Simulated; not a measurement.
# The PbSe/KCl superlattice along [001]: levels across the interface, part 3 of 4

Aim: core levels and layer-resolved states across the PbSe/KCl superlattice along [001]. Spin–orbit coupling is left out of the bands unless a step names it.

DFT, LDA, plane-wave PAW, default files, scalar-relativistic.

So far: The structure; Relaxing the atoms; Layer-resolved bands, DOS and potential.

## (3) Layer-resolved bands, DOS and potential (continued)

The intensity has structure finer than the step of the table below, so its rows give means over 2.5 eV, whole bins alone (the curve runs from -29.5 to 1.44 eV). Peaks (eV: height): Se K-beta valence -1.56: 100.0; Se K-beta valence, E along x -1.56: 98.7; Se K-beta valence, E along y -1.56: 98.7; Se K-beta valence, E along z -1.46: 103; Se L3-N1 -11.96: 99.9.

Shapes are the site's partial DOS without matrix elements, which overweights lines from ligand s bands. Intensity against emission energy less the core level's binding energy, zero at the valence-band maximum; means over each step; 7 of 10 lines; values in % of the unpolarised maximum:

```
emission energy less the core level's binding energy (eV)  Se K-beta valence  Se K-beta valence, E along x  Se K-beta valence, E along y  Se K-beta valence, E along z  Se L3-N1  Cl K-beta  Cl K-beta, E along x
                                                    -27.5              0.394                         0.381                         0.381                         0.419     0.491     0.0577                0.0578
                                                    -25.0              0.486                         0.477                         0.477                         0.505     0.700     0.0598                0.0598
                                                    -22.5              0.630                         0.619                         0.619                         0.651      1.08     0.0745                0.0744
                                                    -20.0              0.877                         0.860                         0.860                         0.911      1.93     0.0999                0.0994
                                                    -17.5               1.40                          1.36                          1.36                          1.48      4.68      0.149                 0.146
                                                    -15.0               2.00                          1.92                          1.92                          2.14      14.5      0.292                 0.288
                                                    -12.5               3.08                          2.95                          2.95                          3.36      73.2      0.651                 0.648
                                                    -10.0               6.32                          6.19                          6.19                          6.56      29.7      0.623                 0.597
                                                     -7.5               13.9                          13.7                          13.7                          14.3      12.8       1.55                  1.39
                                                     -5.0               27.7                          27.8                          27.8                          27.5      4.45       10.5                  10.1
                                                     -2.5               82.0                          82.0                          82.0                          82.0      3.77       54.2                  55.5
                                                      0.0               61.8                          60.7                          60.7                          64.1      2.02       4.10                  3.81
```

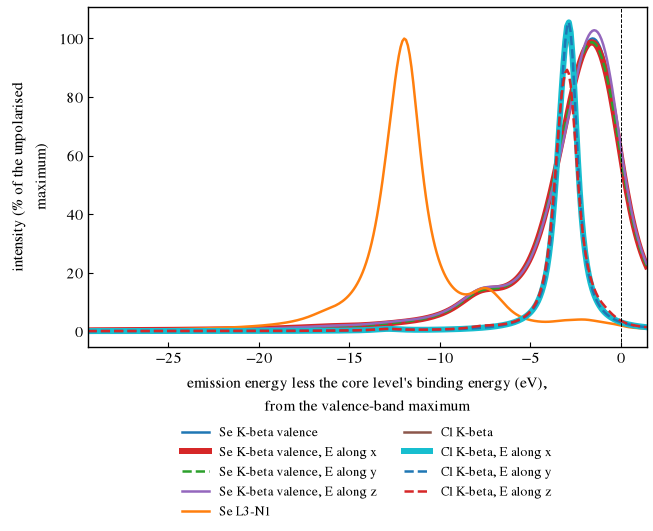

Intensity against emission energy less the core level's binding energy.

Sums over each group's atoms; left-over states aren't shared out by site. Site centres, by row:

```
      group  element  shell  occupied states  centre of occupied part (eV)  centre up to the window's top (eV)
PbSe middle       Pb     6s            1.946                        -6.861                              -6.638
PbSe middle       Pb     6p            1.642                        -3.969                               1.237
PbSe middle       Pb     5d            9.997                        -16.25                              -16.24
PbSe middle       Se     4s            1.821                        -11.53                              -10.38
PbSe middle       Se     4p            4.536                        -2.342                              -1.001
 KCl middle        K     3s            1.984                        -29.18                              -29.18
 KCl middle        K     4s           0.2782                        -9.156                              0.9868
 KCl middle        K     3p            5.934                        -12.91                              -12.91
 KCl middle       Cl     3s            1.901                        -14.42                              -13.66
 KCl middle       Cl     3p            5.782                        -3.064                              -2.945
other atoms       Pb     6s            5.817                        -6.907                              -6.644
other atoms       Pb     6p            4.899                        -3.945                               1.225
other atoms       Pb     5d            29.99                        -16.28                              -16.27
other atoms       Se     4s            5.474                        -11.44                              -10.33
other atoms       Se     4p            13.77                        -2.212                             -0.9835
other atoms        K     3s            5.956                        -29.12                              -29.12
other atoms        K     4s           0.8568                        -8.808                              0.6727
other atoms        K     3p             17.8                        -12.86                              -12.86
other atoms       Cl     3s            5.707                        -14.38                              -13.66
other atoms       Cl     3p            17.21                         -3.05                              -2.886
```

Window up to 5.4 eV. Shell moments, by row:

```
element  shell  occupied states an atom  centre of occupied part (eV)  rms width of occupied part (eV)  centre up to the window's top (eV)  rms width up to the window's top (eV)
     Pb     6s                    1.941                        -6.896                             2.79                              -6.643                                  3.177
     Pb     6p                    1.635                        -3.951                            3.701                               1.228                                  4.021
     Pb     5d                    9.997                        -16.27                           0.6732                              -16.27                                 0.7387
     Se     4s                    1.824                        -11.47                            2.132                              -10.34                                  4.306
     Se     4p                    4.578                        -2.244                            2.092                              -0.988                                  3.143
      K     3s                    1.985                        -29.13                          0.08268                              -29.13                                0.08268
      K     4s                   0.2838                        -8.893                            6.659                              0.7564                                  7.043
      K     3p                    5.934                        -12.87                           0.3481                              -12.87                                 0.3481
      K    4p*                   0.1681                        -2.687                            1.442                               4.217                                  1.955
     Cl     3s                    1.902                        -14.39                            1.079                              -13.66                                  3.757
     Cl     3p                    5.747                        -3.054                            1.196                              -2.901                                  1.578
```

The spectra weight each projected shell by its atomic cross section (Dirac–Hartree–Slater) and angular factor, for linear light with the analyser at 0° from the polarisation. Broadening, on top of any smearing of the DOS itself: a Gaussian of 0.6 eV and a Lorentzian of 0.05 eV plus 0.08 times the binding energy (full widths), Fermi edge at 300 K. Curves are cut 10 eV under the photon energy, above any shell that the free atom's threshold puts out of reach, or at the lower edge of the window: 10.7 eV at 21.2 eV, 29.5 eV at 100 eV, 29.5 eV at 150 eV, 29.5 eV at 1486.7 eV and 29.5 eV at 8047.8 eV. A star in tables and legends marks shells that hold the states left over by the projection (0.3 % of the filled ones), a stand-in for orbitals that the files don't project on. Dipole terms alone, which is rough above 3 keV; no background, satellites or final-state effects.

Share of each shell in the spectrum's area (%), by photon energy:

```
shell  21.2 eV  100 eV  150 eV  1486.7 eV  8047.8 eV
Pb 6s      1.5     0.4     0.7        2.1        6.8
Pb 6p      5.4     0.2     0.2        0.9        2.7
Pb 5d      0.0    57.1    24.4       63.6       66.2
Se 4s      0.0     2.3     3.6        4.5        8.3
Se 4p     35.4     1.1     3.2        6.4        3.2
 K 3s      0.0     3.7     6.0        5.1        5.5
 K 3p      0.0    16.9    32.9        8.4        1.4
Cl 3s      0.0     4.9     7.3        5.4        5.2
Cl 3p     57.7    13.4    21.7        3.7        0.5
```

Regions along c: PbSe middle from 1.5 to 4.4 Å, KCl middle from 13.5 to 16.5 Å.

States with weight above 0.08 nearest the zero at M of the zone, within the window kept, -7.3 to 6.2 eV (levels that the program groups as degenerate share a row):

```
E (eV)  weight, total  weight, PbSe middle  weight, KCl middle
 -3.07           2.00                 0.14                0.20
 -2.85           1.00                 0.01                0.81
 -2.85           1.00                 0.00                0.02
 -2.82           2.00                 0.23                0.64
 -2.79           2.00                 0.03                0.08
 -2.62           2.00                 0.29                0.14
 -2.12           1.00                 0.28                0.00
 -2.12           1.00                 0.16                0.01
 -0.85           1.00                 0.32                0.00
 -0.85           1.00                 0.08                0.00
```

States with weight above 0.08 nearest the zero at Γ of the zone, within the window kept, -7.3 to 6.2 eV (levels that the program groups as degenerate share a row):

```
E (eV)  weight, total  weight, PbSe middle  weight, KCl middle
 -2.67           2.00                 0.03                0.13
 -2.54           2.00                 0.22                0.18
 -2.52           2.00                 0.01                0.70
 -2.31           2.00                 0.35                0.02
 -1.89           1.00                 0.08                0.04
 -1.70           2.00                 0.28                0.00
 -1.40           2.00                 0.59                0.00
 -0.99           1.00                 0.34                0.00
 -0.55           1.00                 0.18                0.00
  2.21           1.00                 0.14                0.07
```

The largest force component on a free atom is 0.010 eV/Å, so the atoms are at rest for these settings too.

## (4) An end member: PbSe

System of this step: PbSe. Symmetry: I4/mmm, No. 139, tetragonal system. The conventional cell has a = 4.389 Å, b = 4.389 Å, c = 6.070 Å, α = 90.00°, β = 90.00°, γ = 90.00°. Nearest to Pb lie 6 Se at 3.03 to 3.10 Å. Nearest to Se lie 6 Pb at 3.03 to 3.10 Å. Farther neighbours and most contacts between anions are not listed.

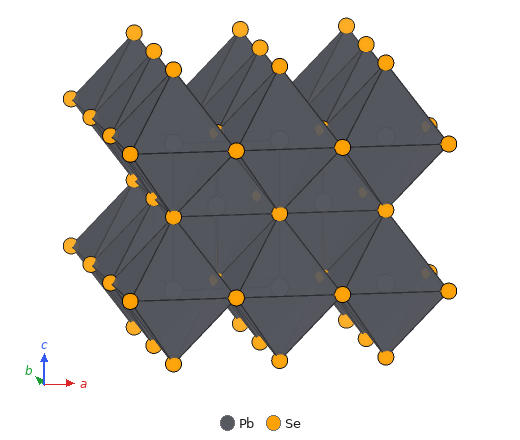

The cell of this step (lead dark grey, selenium orange). 2×2×1 cells are drawn. Some periodic images of atoms are drawn too.

The pure end member fixes one end of the scale.

File input.yaml:

```yaml
crystal:
  lattice:
    - [4.3890966436, 0.0, 0.0]
    - [0.0, 4.3890966436, 0.0]
    - [0.0, 0.0, 6.069808]
  atoms:
    - { symbol: Pb, position: [0.0, 0.0, 0.0] }
    - { symbol: Se, position: [0.5, 0.5, 0.0] }
    - { symbol: Pb, position: [0.5, 0.5, 0.5] }
    - { symbol: Se, position: [0.0, 0.0, 0.5] }
kpoints:
  mp_grid: { grid: [8, 8, 6] }
scf:
  occupations: { method: fermi_dirac, width: 0.02 }
  n_extra_bands: 8
hamiltonian:
  xc: lda
  pseudopotentials: { kind: paw }
output:
  forces: true
  stress: true
  write_potential: true
  volumetric_format: []
  dos:
    projected: true
    de: 0.05
    e_range: [-30, 12]
    nscf_kmesh: { grid: [10, 10, 8] }
```

On the command line:

```
$ dft run input.yaml --threads 4 --pin off --max-ram 10240MiB --backend cpu --events-out ev --progress --plain --runs-dir out
```

Numbers of over 12 decimals in the logs are rounded to 6 here.

What it wrote:

```text
[...]
Crystal: 4 atoms, lattice volume = 116.930 Å³
Basis set: ecut = 420 eV, 2317 PW (Γ)
Bands: 38, of which v1, the nominal top of the filled ones, is band 30 counted from 1 (29 counted from 0)
Symmetry: 32 space group operations
[...]
k-points: 60 of 384
[...]
SCF iter   1: F=—  HF=-33973.241517 eV  |F-HF|=—  |Δ(HF+E_count)|=         —  Δρ=4.09e-3  dr2=1.45e-2  ethr=1.77e-3  ⟨swp⟩=8.1  Hψ=9846  notcnv=0  defer=1
[...]
SCF iter   7: F=-33973.233614 eV  HF=-33973.233614 eV  |F-HF|=5.06e-9  |Δ(HF+E_count)|=   2.92e-8  Δρ=2.68e-6  dr2=6.08e-9  ethr=1.67e-10  ⟨swp⟩=12.4  Hψ=16570  notcnv=0
SCF 1 converged in 7 iterations: F = -33973.233614 eV  dr2 = 6.08e-9
[...]
SCF converged after 7 iterations
Free energy (F): -33973.233614 eV
[...]
Internal energy: -33973.233596 eV  (E = F + TS)
E sigma→0 (E₀):  -33973.233605 eV
Entropy (-TS):   -0.000018 eV (-0.005 meV/atom)
Fermi energy:    8.460397 eV
[...]
--- Stress (GPa, compression-positive) ---
       -3.767003       0.000000       0.000000
        0.000000      -3.767003       0.000000
        0.000000       0.000000      -1.260071
  P = ⅓ Tr σ = -2.9314 GPa (-29.314 kbar)
--- Band table (eV; the first three rows and the last of 60) ---
  k-point 0: bands = [... 26 lower, 5.2242, 6.4598, 6.6634, 6.6634, 12.0283, 12.7570, 12.7570, 13.2710, ... 4 higher]
  k-point 1: bands = [... 26 lower, 5.3085, 6.5535, 6.5535, 6.8937, 12.0577, 12.1258, 12.6684, 12.6684, ... 4 higher]
  k-point 2: bands = [... 26 lower, 5.5466, 6.2635, 6.2635, 7.6646, 10.4062, 12.2616, 12.4185, 12.6438, ... 4 higher]
  k-point 59: bands = [... 26 lower, 4.3294, 4.3294, 7.7386, 7.7386, 10.2449, 10.2449, 13.1331, 13.1331, ... 4 higher]
```

Elapsed: 9.4 s, on 4 threads of Arm Neoverse V1, shared host; peak memory 0.53 GiB; 36 s of CPU time.

This step gave:

- free energy: -33973.2336 eV
- Fermi energy: 8.460 eV
- symmetry operations: 32
- pressure: -2.931 GPa
- gap on the k-mesh: 0.2288 eV
- share of occupied states in no projected shell: 0.0024 of the occupied states in the window

The DOS has structure finer than the step of the table below, so its rows give means over 2 eV, whole bins alone (the curve runs from -18.3 to 4.14 eV). Peaks (eV: height): total -16.7: 169; Se 4p -8.3: 0.846, -1.8: 3.44, -0.9: 3.34; Pb 6s -8.2: 3.89, -0.9: 0.564; Se 4s -12.2: 6.56; Pb 6p -12.4: 0.774, -3.1: 1.17, 2.2: 2.34.

The DOS by E, zero at the valence-band maximum; means over each step; values in states/eV/cell:

```
E (eV)   total    Se 4p   Pb 6s   Se 4s    Pb 6p    Pb 5d
   -16    10.0   0.0187  4.6e-4  0.0242  0.00447     9.95
   -14   0.173  0.00184  0.0313   0.122   0.0174   2.7e-4
   -12    1.83  0.00821  0.0769    1.49    0.221   0.0263
   -10       0        0       0       0        0        0
    -8    1.96    0.305    1.50   0.125   0.0185  0.00202
    -6  0.0447  0.00283  0.0310  0.0108   1.1e-5        0
    -4    1.53    0.916  0.0293  0.0117    0.561  0.00296
    -2    3.60     2.64   0.148  0.0330    0.743   0.0113
     0   0.968    0.650   0.128  0.0210    0.154  0.00270
     2    2.36    0.331  0.0290   0.128     1.79  0.00137
```

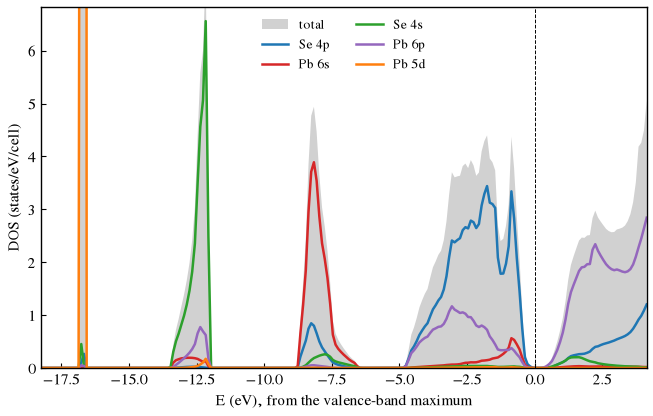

DOS, plotted against E. The peaks of deep states run off the scale.

From the valence-band maximum. Table of planar mean, electrostatic potential by z:

```
z (Å)  planar mean, electrostatic potential (eV)
 0.00                                      -8.51
 0.40                                      -7.37
 0.67                                      -4.33
 1.08                                       1.61
 1.35                                       2.84
 1.75                                       2.65
 2.16                                     -0.879
 2.43                                      -5.32
 2.83                                      -8.28
 3.10                                      -8.49
 3.51                                      -6.84
 3.78                                      -3.21
 4.18                                       2.06
 4.59                                       3.03
 4.86                                       2.40
 5.26                                      -2.03
 5.53                                      -6.16
 5.93                                      -8.41
```

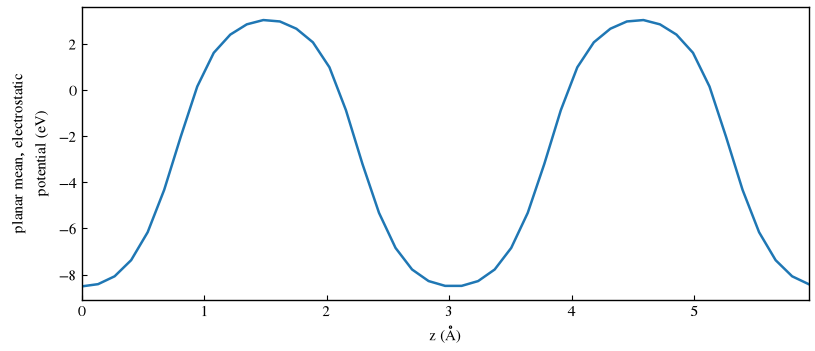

Planar mean, electrostatic potential against z.

The spectra weight each projected shell by its atomic cross section (Dirac–Hartree–Slater) and angular factor, for linear light with the analyser at 54.7° from the polarisation. Broadening, on top of any smearing of the DOS itself: a Gaussian of 0.15 eV and a Lorentzian of 0.05 eV plus 0 times the binding energy (full widths), Fermi edge at 300 K. Curves are cut 10 eV under the photon energy, above any shell that the free atom's threshold puts out of reach, or at the lower edge of the window: 11.2 eV at 21.2 eV, 18.3 eV at 40.8 eV, 18.3 eV at 150 eV, 18.3 eV at 1486.7 eV and 18.3 eV at 9251.7 eV. Dipole terms alone, which is rough above 3 keV; no background, satellites or final-state effects.

Share of each shell in the spectrum's area (%), by photon energy:

```
shell  21.2 eV  40.8 eV  150 eV  1486.7 eV  9251.7 eV
Pb 6s      5.1      0.1     2.8        2.2        7.2
Pb 6p     12.5      0.6     1.4        1.1        2.9
Pb 5d      0.0     97.6    72.0       84.9       77.9
Se 4s      0.0      0.3    10.3        4.6        8.0
Se 4p     82.4      1.4    13.6        7.3        4.0
```

(Part 3 of 4 ends here.)

[Logs are printed without paths, hosts, clocks, repeated set-up lines and the standing remarks that a program may print on its own settings, such as how far it seeks lower states.]

[Hosts, paths, dates, database ids (printed as entryN), source tags and the programs' standing remarks are cut or masked in the printed files.]

[Maps of the electrostatic potential energy from the program leave out the sawtooth potential of an applied field or a dipole correction, so their vacuum need not be flat; work functions include it.]
